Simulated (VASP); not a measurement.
# Geometry relaxation, with input and output: Ta (part 1 of 2)

The run: geometry relaxation of Ta (P-1, 1 atom in the cell). Method and program: Kohn-Sham DFT of a periodic cell, r2SCAN with rVV10, VASP PAW PBE potentials, recommended, no spin polarisation (VASP 6.6.1).

The structure derives from an entry of the Crystallography Open Database.

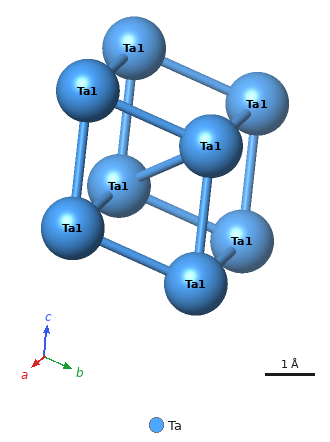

**Figure 1.** The starting structure (ball-and-stick view of the cell of the calculation, seen slightly off an axis; atoms are numbered from 1 in the order of the input).

### INCAR
```
PREC = Accurate
ENCUT = 600
EDIFF = 1E-7
ISMEAR = 0
SIGMA = 0.1
LREAL = False
LASPH = True
NELM = 100
ALGO = Normal
ISIF = 3
LWAVE = False
LCHARG = False
METAGGA = R2SCAN
LMIXTAU = True
LUSE_VDW = True
IVDW_NL = 2
BPARAM = 11.95
CPARAM = 0.0093
IBRION = 2
NSW = 60
EDIFFG = -0.01
LMAXMIX = 4
```

### KPOINTS
```
Automatic mesh
0
Gamma
  11 11 11
```

### POSCAR
```
Ta
 1.0000000000000000
     2.8221443900000001    0.0000000000000000    0.0000000000000000
    -1.0419928575435358    2.6710355042967708    0.0000000000000000
    -0.9248901618347507   -1.3094592236157945    2.3872993375110991
 Ta 
   1
Cartesian
  0.0000000000000000  0.0000000000000000  0.0000000000000000
```

Run as:
```bash
ase convert -i cif -o vasp Ta.cif POSCAR
cat potpaw_PBE.64/Ta_pv/POTCAR > POTCAR
mpirun -np 1 vasp_std > vasp.out
```

### OSZICAR
```
N       E                     dE             d eps       ncg     rms          rms(c)
DAV:   1     0.143885675044E+02    0.14389E+02   -0.72584E+03 11996   0.135E+03
DAV:   2    -0.509209774311E+02   -0.65310E+02   -0.64337E+02 14965   0.272E+02
DAV:   3    -0.517242275105E+02   -0.80325E+00   -0.76947E+00 14409   0.300E+01
DAV:   4    -0.517332305701E+02   -0.90031E-02   -0.89053E-02 14398   0.206E+00
DAV:   5    -0.517333083974E+02   -0.77827E-04   -0.77816E-04 13842   0.154E-01    0.145E+01
DAV:   6    -0.479612311792E+02    0.37721E+01   -0.13927E+00 12399   0.165E+01    0.576E+00
DAV:   7    -0.484664940000E+02   -0.50526E+00   -0.24620E-01 12087   0.667E+00    0.168E+00
DAV:   8    -0.481343914696E+02    0.33210E+00   -0.33000E-01 12077   0.735E+00    0.602E-01
DAV:   9    -0.483740253010E+02   -0.23963E+00   -0.37178E-02 12482   0.202E+00    0.431E-01
DAV:  10    -0.483959625815E+02   -0.21937E-01   -0.43606E-03 12255   0.789E-01    0.358E-01
DAV:  11    -0.484006593748E+02   -0.46968E-02   -0.53691E-03 12201   0.907E-01    0.826E-02
DAV:  12    -0.484012435676E+02   -0.58419E-03   -0.67642E-04 12204   0.319E-01    0.354E-02
DAV:  13    -0.484012318294E+02    0.11738E-04   -0.21745E-05 15698   0.571E-02    0.252E-02
DAV:  14    -0.484012336311E+02   -0.18018E-05   -0.14279E-06 12714   0.203E-02    0.223E-02
DAV:  15    -0.484012294403E+02    0.41909E-05   -0.13642E-05 12538   0.479E-02    0.485E-03
DAV:  16    -0.484012321139E+02   -0.26736E-05   -0.10222E-06 12336   0.136E-02    0.203E-03
DAV:  17    -0.484012323942E+02   -0.28029E-06   -0.72120E-08  6357   0.389E-03    0.111E-03
DAV:  18    -0.484012325008E+02   -0.10663E-06   -0.50045E-08  6041   0.371E-03    0.312E-04
DAV:  19    -0.484012325229E+02   -0.22033E-07   -0.30299E-09  6002   0.667E-04
   1 F= -.48401233E+02 E0= -.48398286E+02  d E =-.484012E+02
       N       E                     dE             d eps       ncg     rms          rms(c)
DAV:   1    -0.484423590050E+02   -0.41127E-01   -0.23418E+00 12047   0.162E+01    0.102E+00
DAV:   2    -0.484121151896E+02    0.30244E-01   -0.41442E-02 13858   0.210E+00    0.528E-01
DAV:   3    -0.484085005798E+02    0.36146E-02   -0.15321E-02 17085   0.160E+00    0.194E-01
DAV:   4    -0.484108282538E+02   -0.23277E-02   -0.31364E-03 13287   0.525E-01    0.126E-01
DAV:   5    -0.484105972078E+02    0.23105E-03   -0.55691E-04 14994   0.244E-01    0.424E-02
DAV:   6    -0.484108628271E+02   -0.26562E-03   -0.40488E-04 13208   0.199E-01    0.573E-03
DAV:   7    -0.484108685017E+02   -0.56746E-05   -0.14707E-05 17050   0.464E-02    0.992E-03
DAV:   8    -0.484108686368E+02   -0.13513E-06   -0.25048E-06 13594   0.170E-02    0.262E-03
DAV:   9    -0.484108689659E+02   -0.32910E-06   -0.36541E-07 12020   0.667E-03    0.981E-04
DAV:  10    -0.484108689710E+02   -0.51209E-08   -0.72429E-09  6074   0.114E-03
   2 F= -.48410869E+02 E0= -.48408227E+02  d E =-.963645E-02
       N       E                     dE             d eps       ncg     rms          rms(c)
DAV:   1    -0.484137622674E+02   -0.28933E-02   -0.17388E-01 12046   0.443E+00    0.274E-01
DAV:   2    -0.484116215279E+02    0.21407E-02   -0.29636E-03 13776   0.578E-01    0.142E-01
DAV:   3    -0.484113881316E+02    0.23340E-03   -0.10845E-03 17074   0.432E-01    0.516E-02
DAV:   4    -0.484115557578E+02   -0.16763E-03   -0.23695E-04 13301   0.143E-01    0.333E-02
DAV:   5    -0.484115397533E+02    0.16004E-04   -0.45239E-05 14892   0.692E-02    0.106E-02
DAV:   6    -0.484115586301E+02   -0.18877E-04   -0.30547E-05 13208   0.550E-02    0.182E-03
DAV:   7    -0.484115589129E+02   -0.28282E-06   -0.12750E-06 17072   0.140E-02    0.308E-03
DAV:   8    -0.484115589862E+02   -0.73292E-07   -0.22126E-07  8680   0.480E-03
   3 F= -.48411559E+02 E0= -.48408783E+02  d E =-.103265E-01
       N       E                     dE             d eps       ncg     rms          rms(c)
DAV:   1    -0.484119037806E+02   -0.34487E-03   -0.23010E-02 12048   0.161E+00    0.994E-02
DAV:   2    -0.484116240903E+02    0.27969E-03   -0.39018E-04 13778   0.210E-01    0.516E-02
DAV:   3    -0.484115942725E+02    0.29818E-04   -0.14149E-04 17044   0.156E-01    0.187E-02
DAV:   4    -0.484116164034E+02   -0.22131E-04   -0.31723E-05 13280   0.523E-02    0.120E-02
DAV:   5    -0.484116144457E+02    0.19577E-05   -0.60152E-06 14916   0.252E-02    0.382E-03
DAV:   6    -0.484116168699E+02   -0.24243E-05   -0.40346E-06 13213   0.199E-02    0.684E-04
DAV:   7    -0.484116168908E+02   -0.20832E-07   -0.17083E-07 12480   0.518E-03
   4 F= -.48411617E+02 E0= -.48408779E+02  d E =-.103844E-01
       N       E                     dE             d eps       ncg     rms          rms(c)
DAV:   1    -0.484150970716E+02   -0.34802E-02   -0.20333E-01 12078   0.492E+00    0.336E-01
DAV:   2    -0.484122278750E+02    0.28692E-02   -0.40572E-03 13436   0.696E-01    0.163E-01
DAV:   3    -0.484119087868E+02    0.31909E-03   -0.15373E-03 16208   0.507E-01    0.612E-02
DAV:   4    -0.484121030139E+02   -0.19423E-03   -0.21975E-04 13129   0.144E-01    0.445E-02
DAV:   5    -0.484120879040E+02    0.15110E-04   -0.26919E-05 16463   0.615E-02    0.151E-02
DAV:   6    -0.484121014927E+02   -0.13589E-04   -0.41334E-05 12822   0.678E-02    0.444E-03
DAV:   7    -0.484121043436E+02   -0.28509E-05   -0.30470E-06 13942   0.232E-02    0.364E-03
DAV:   8    -0.484121046033E+02   -0.25971E-06   -0.44578E-07 12525   0.686E-03    0.520E-04
DAV:   9    -0.484121046160E+02   -0.12665E-07   -0.12457E-08  6042   0.152E-03
   5 F= -.48412105E+02 E0= -.48409048E+02  d E =-.487725E-03
       N       E                     dE             d eps       ncg     rms          rms(c)
DAV:   1    -0.484121082410E+02   -0.36377E-05   -0.21528E-04 12078   0.160E-01    0.109E-02
DAV:   2    -0.484121052400E+02    0.30010E-05   -0.42455E-06 13427   0.227E-02    0.529E-03
DAV:   3    -0.484121048775E+02    0.36258E-06   -0.15953E-06 16212   0.163E-02    0.194E-03
DAV:   4    -0.484121050518E+02   -0.17430E-06   -0.23286E-07  9136   0.470E-03    0.138E-03
DAV:   5    -0.484121050001E+02    0.51615E-07   -0.31651E-08  6030   0.214E-03
   6 F= -.48412105E+02 E0= -.48409043E+02  d E =-.488109E-03
       N       E                     dE             d eps       ncg     rms          rms(c)
DAV:   1    -0.484142276357E+02   -0.21226E-02   -0.10250E-01 12072   0.434E+00    0.415E-01
DAV:   2    -0.484122196969E+02    0.20079E-02   -0.30524E-03 12494   0.706E-01    0.157E-01
DAV:   3    -0.484118384001E+02    0.38130E-03   -0.16403E-03 12700   0.517E-01    0.598E-02
DAV:   4    -0.484119494484E+02   -0.11105E-03   -0.18472E-04 12565   0.162E-01    0.400E-02
DAV:   5    -0.484119755438E+02   -0.26095E-04   -0.25762E-05 16625   0.706E-02    0.826E-03
DAV:   6    -0.484119795849E+02   -0.40411E-05   -0.12950E-05 12290   0.481E-02    0.409E-03
DAV:   7    -0.484119833819E+02   -0.37969E-05   -0.16787E-06 12457   0.193E-02    0.218E-03
DAV:   8    -0.484119833729E+02    0.89440E-08   -0.10183E-07  7141   0.385E-03
   7 F= -.48411983E+02 E0= -.48408982E+02  d E =0.121627E-03
       N       E                     dE             d eps       ncg     rms          rms(c)
DAV:   1    -0.484130899049E+02   -0.11065E-02   -0.42258E-02 12079   0.279E+00    0.266E-01
DAV:   2    -0.484122634057E+02    0.82650E-03   -0.12636E-03 12494   0.453E-01    0.101E-01
DAV:   3    -0.484121031201E+02    0.16029E-03   -0.67657E-04 12693   0.331E-01    0.379E-02
DAV:   4    -0.484121472575E+02   -0.44137E-04   -0.76828E-05 12585   0.104E-01    0.255E-02
DAV:   5    -0.484121558975E+02   -0.86400E-05   -0.10360E-05 16658   0.447E-02    0.531E-03
DAV:   6    -0.484121574034E+02   -0.15059E-05   -0.49262E-06 12357   0.297E-02    0.261E-03
DAV:   7    -0.484121589584E+02   -0.15550E-05   -0.63754E-07 12459   0.119E-02    0.143E-03
DAV:   8    -0.484121590904E+02   -0.13199E-06   -0.36372E-08  6140   0.232E-03    0.181E-04
DAV:   9    -0.484121591100E+02   -0.19545E-07   -0.65525E-09  6008   0.131E-03
   8 F= -.48412159E+02 E0= -.48409112E+02  d E =-.541098E-04
       N       E                     dE             d eps       ncg     rms          rms(c)
DAV:   1    -0.484121593854E+02   -0.29497E-06   -0.10311E-05 12097   0.435E-02    0.415E-03
DAV:   2    -0.484121591881E+02    0.19730E-06   -0.30536E-07 12114   0.707E-03    0.157E-03
DAV:   3    -0.484121591222E+02    0.65913E-07   -0.15639E-07  6694   0.517E-03
   9 F= -.48412159E+02 E0= -.48409111E+02  d E =-.541220E-04
       N       E                     dE             d eps       ncg     rms          rms(c)
DAV:   1    -0.484122090260E+02   -0.49838E-04   -0.30890E-03 12048   0.592E-01    0.358E-02
DAV:   2    -0.484121728417E+02    0.36184E-04   -0.51259E-05 13819   0.764E-02    0.186E-02
DAV:   3    -0.484121689599E+02    0.38818E-05   -0.18422E-05 17178   0.563E-02    0.668E-03
DAV:   4    -0.484121719290E+02   -0.29691E-05   -0.44886E-06 13182   0.196E-02    0.425E-03
DAV:   5    -0.484121716223E+02    0.30670E-06   -0.92578E-07 14515   0.975E-03    0.133E-03
DAV:   6    -0.484121719746E+02   -0.35234E-06   -0.53976E-07 12151   0.725E-03    0.224E-04
DAV:   7    -0.484121719816E+02   -0.70127E-08   -0.23158E-08  6014   0.190E-03
  10 F= -.48412172E+02 E0= -.48409112E+02  d E =-.128594E-04
```

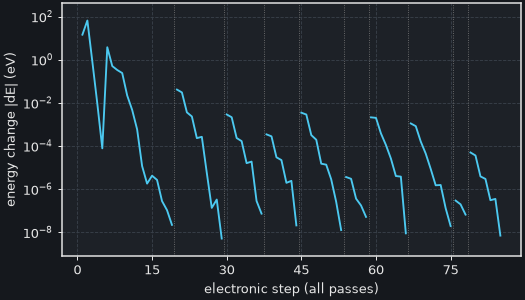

**Figure 2.** Convergence of the self-consistent field: energy change |dE| against the electronic step. Each stretch between dotted lines is the SCF of one geometry step of a relaxation. The 10 ionic steps take 3 to 19 electronic steps each. The density is held fixed in the first few steps, and dE rises again when its update begins.

### Parts of OUTCAR
```
PREC = Accurate
   ENCUT = 600
   EDIFF = 1E-7
   ISMEAR = 0
   LREAL = False
   LASPH = True
   NELM = 100
   ISIF = 3
   METAGGA = R2SCAN
   IVDW_NL = 2
   BPARAM = 11.95
   IBRION = 2
   NSW = 60
   EDIFFG = -0.01

 ion  position               nearest neighbor table
   1  0.000  0.000  0.000-

  LATTYP: Found a triclinic cell.
 ALAT       =     7.4807722388
 B/A-ratio  =     0.6279358088
 C/A-ratio  =     0.3844041174
 COS(alpha) =     0.0056477311
 COS(beta)  =     0.2701612721
 COS(gamma) =     0.9477127021

  Lattice vectors:

 A1 = (  -5.8310202669,   4.0326117850,   2.3872993375)
 A2 = (  -3.8641372475,   2.6710355043,   0.0000000000)
 A3 = (  -0.9248901618,  -1.3094592236,   2.3872993375)

Analysis of symmetry for initial positions (statically):
=====================================================================
 Subroutine PRICEL returns:
 Original cell was already a primitive cell.

 Routine SETGRP: Setting up the symmetry group for a
 triclinic supercell.

 Subroutine GETGRP returns: Found  2 space group operations
 (whereof  2 operations were pure point group operations)
 out of a pool of  2 trial point group operations.

The static configuration has the point symmetry S_2 .

Analysis of symmetry for dynamics (positions and initial velocities):
=====================================================================
 Subroutine PRICEL returns:
 Original cell was already a primitive cell.

 Routine SETGRP: Setting up the symmetry group for a
 triclinic supercell.

 Subroutine GETGRP returns: Found  2 space group operations
 (whereof  2 operations were pure point group operations)
 out of a pool of  2 trial point group operations.

The dynamic configuration has the point symmetry S_2 .

 Subroutine INISYM returns: Found  2 space group operations
 (whereof  2 operations are pure point group operations),
 and found     1 'primitive' translations

----------------------------------------------------------------------------------------

                                     Primitive cell

  volume of cell :      17.9956

  direct lattice vectors                    reciprocal lattice vectors
     2.822144390  0.000000000  0.000000000     0.354340481  0.138231128  0.213100235
    -1.041992858  2.671035504  0.000000000     0.000000000  0.374386637  0.205355075
    -0.924890162 -1.309459224  2.387299338     0.000000000  0.000000000  0.418883373

  length of vectors
     2.822144390  2.867085590  2.875639650     0.435977902  0.427008268  0.418883373

  position of ions in fractional coordinates (direct lattice)
     0.000000000  0.000000000  0.000000000

  ion indices of the primitive-cell ions
   primitive index   ion index
                 1           1

----------------------------------------------------------------------------------------

 KPOINTS: Automatic mesh

Automatic generation of k-mesh.
 Grid dimensions read from file:
 generate k-points for:   11   11   11

 Generating k-lattice:

  Cartesian coordinates                     Fractional coordinates (reciprocal lattice)
     0.032212771  0.012566466  0.019372749     0.090909091 -0.000000000  0.000000000
     0.000000000  0.034035149  0.018668643     0.000000000  0.090909091 -0.000000000
     0.000000000  0.000000000  0.038080307     0.000000000  0.000000000  0.090909091

  Length of vectors
     0.039634355  0.038818933  0.038080307

  Shift w.r.t. Gamma in fractional coordinates (k-lattice)
     0.000000000  0.000000000  0.000000000

 Subroutine IBZKPT returns following result:
 ===========================================

 Found    666 irreducible k-points:

 Following reciprocal coordinates:
            Coordinates               Weight
  0.000000  0.000000  0.000000      1.000000
  0.090909  0.000000 -0.000000      2.000000
  0.181818  0.000000 -0.000000      2.000000
  0.272727  0.000000 -0.000000      2.000000
  0.363636  0.000000 -0.000000      2.000000
  0.454545  0.000000 -0.000000      2.000000
  0.000000  0.090909  0.000000      2.000000
  0.090909  0.090909 -0.000000      2.000000
  0.181818  0.090909  0.000000      2.000000
  0.272727  0.090909 -0.000000      2.000000
  0.363636  0.090909 -0.000000      2.000000
  0.454545  0.090909 -0.000000      2.000000
 -0.454545  0.090909  0.000000      2.000000
 -0.363636  0.090909  0.000000      2.000000
 -0.272727  0.090909  0.000000      2.000000
 -0.181818  0.090909  0.000000      2.000000
 -0.090909  0.090909  0.000000      2.000000
  0.000000  0.181818 -0.000000      2.000000
  0.090909  0.181818 -0.000000      2.000000
  0.181818  0.181818  0.000000      2.000000
  0.272727  0.181818 -0.000000      2.000000
  0.363636  0.181818  0.000000      2.000000
  0.454545  0.181818 -0.000000      2.000000
 -0.454545  0.181818  0.000000      2.000000
 [... further k-points ...]
   k-points           NKPTS =    666   k-points in BZ     NKDIM =    666   number of bands    NBANDS=      9
   number of dos      NEDOS =    301   number of ions     NIONS =      1
   total plane-waves  NPLWV =  13824
   dimension x,y,z NGX =    24 NGY =   24 NGZ =   24
   dimension x,y,z NGXF=    48 NGYF=   48 NGZF=   48
   ions per type =               1
   NGX,Y,Z   is equivalent  to a cutoff of  14.14, 13.92, 13.87 a.u.
   NGXF,Y,Z  is equivalent  to a cutoff of  28.28, 27.83, 27.75 a.u.
 SYSTEM =  unknown system
   PREC   = accura    normal or accurate (medium, high low for compatibility)
   ISTART =      0    job   : 0-new  1-cont  2-samecut
   ICHARG =      2    charge: 1-file 2-atom 10-const
   ISPIN  =      1    spin polarized calculation?
   LNONCOLLINEAR =      F non collinear calculations
   LSORBIT =      F    spin-orbit coupling
   LASPH  =      T    aspherical Exc in radial PAW
   ENCUT  =  600.0 eV  44.10 Ry    6.64 a.u.   5.64  5.73  5.74*2*pi/ulx,y,z
   NELM   =    100;   NELMIN=  2; NELMDL= -5     # of ELM steps
   EDIFF  = 0.1E-06   stopping-criterion for ELM
   LREAL  =      F    real-space projection
   EDIFFG = -.1E-01   stopping-criterion for IOM
   NSW    =     60    number of steps for IOM
   IBRION =      2    ionic relax: 0-MD 1-quasi-New 2-CG
   NFREE  =      1    steps in history (QN), initial steepest desc. (CG)
   ISIF   =      3    stress and relaxation
   ISYM   =      2    0-nonsym 1-usesym 2-fastsym
   POTIM  = 0.5000    time-step for ionic-motion
   TEBEG  =    0.0;   TEEND  =   0.0 temperature during run
   PSTRESS=    0.0 pullay stress
   NELECT =      11.0000    total number of electrons
   NUPDOWN=      -1.0000    fix difference up-down
   EMIN   =  10.00;   EMAX   =-10.00  energy-range for DOS
   EFERMI =   0.00;   METHOD = LEGACY
   ISMEAR =     0;   SIGMA  =   0.10  broadening in eV -4-tet -1-fermi 0-gaus
   EFERMI_NEDOS =   21; number of points for ismear=-14 and -15
   IALGO  =     38    algorithm
   IMIX   =      4    mixing-type and parameters
     AMIX     =   0.40;   BMIX     =  1.00
     AMIX_MAG =   1.60;   BMIX_MAG =  1.00
  volume/ion in A,a.u.               =      18.00       121.44
  Fermi-wavevector in a.u.,A,eV,Ry     =   1.389368  2.625524 26.263898  1.930342
  Thomas-Fermi vector in A             =   2.513405
   LORBIT       =      0    0 simple, 1 ext, 2 COOP (PROOUT), +10 PAW based schemes
   METAGGA = R2SCAN    functional components
   LHFCALC =     F    Hartree Fock is set to
   AEXX    =    0.0000 exact exchange contribution
   IVDW_NL    =     2    kernel type
   BPARAM     =11.9500
   IVDW    =     0    specifies the selected vdW correction
   LEPSILON=     F    determine dielectric tensor
   LRPA    =     F    only Hartree local field effects (RPA)
 conjugate gradient relaxation of ions
 non-spin polarized calculation
 Gauss-broadening in eV      SIGMA  =   0.10
  energy-cutoff  :      600.00
  volume of cell :       18.00
 maximum number of plane-waves:       612
   NGX = 11   NGY = 11   NGZ = 11

--------------------------------------- Ionic step        1  -------------------------------------------

 number of electron      11.0000001 magnetization

 Free energy of the ion-electron system (eV)
  ---------------------------------------------------
  ext. energy  EPLUGINS =         0.00000000
  ---------------------------------------------------
  free energy    TOTEN  =       -48.40123252 eV

  energy without entropy =      -48.39534011  energy(sigma->0) =      -48.39828632

------------------------ aborting loop because EDIFF is reached ----------------------------------------
```
